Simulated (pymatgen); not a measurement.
# Diffraction lines of VO₂

VO₂ (space group Pnnm, No. 58); a = 4.479 Å, b = 4.530 Å and c = 3.038 Å (computed by DFT). The X-ray powder pattern was calculated from the crystal structure from 10° to 90° for Cu Kα radiation (1.5418 Å) (kinematic theory, neutral, spherical atoms, B factors of 1.1 to 1.3 Å²). Lines under 0.5 % of the strongest are left out.

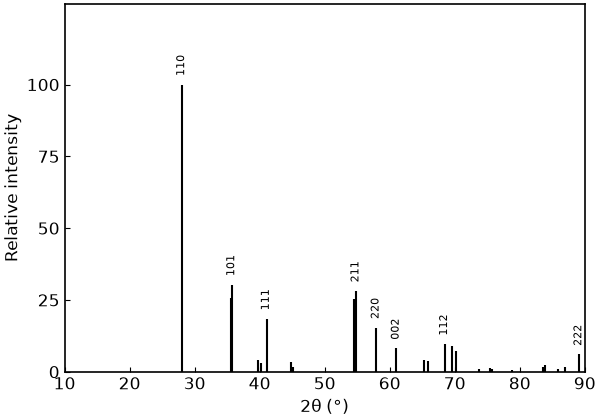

(110) dominates at 2θ = 28.02° (d = 3.185 Å). The next strongest, (101) at 35.72°, reaches 30 % of it. Beyond 58° no line exceeds 10 %; atomic scattering factors for X-rays fall with angle.

The nine strongest lines:

| 2θ (°) | d (Å) | hkl | planes | relative intensity |
| --- | --- | --- | --- | --- |
| 28.02 | 3.185 | 110 | 4 | 100 |
| 35.59 | 2.523 | 011 | 4 | 26 |
| 35.72 | 2.514 | 101 | 4 | 30 |
| 41.06 | 2.198 | 111 | 8 | 18 |
| 54.54 | 1.683 | 121 | 8 | 25 |
| 54.82 | 1.675 | 211 | 8 | 28 |
| 57.91 | 1.592 | 220 | 4 | 15 |
| 68.44 | 1.371 | 112 | 8 | 10 |
| 69.53 | 1.352 | 031 | 4 | 9 |

The run (pymatgen, X-ray powder pattern, VO2) took 1.4 s on 1 thread of Arm Neoverse V1, shared host.
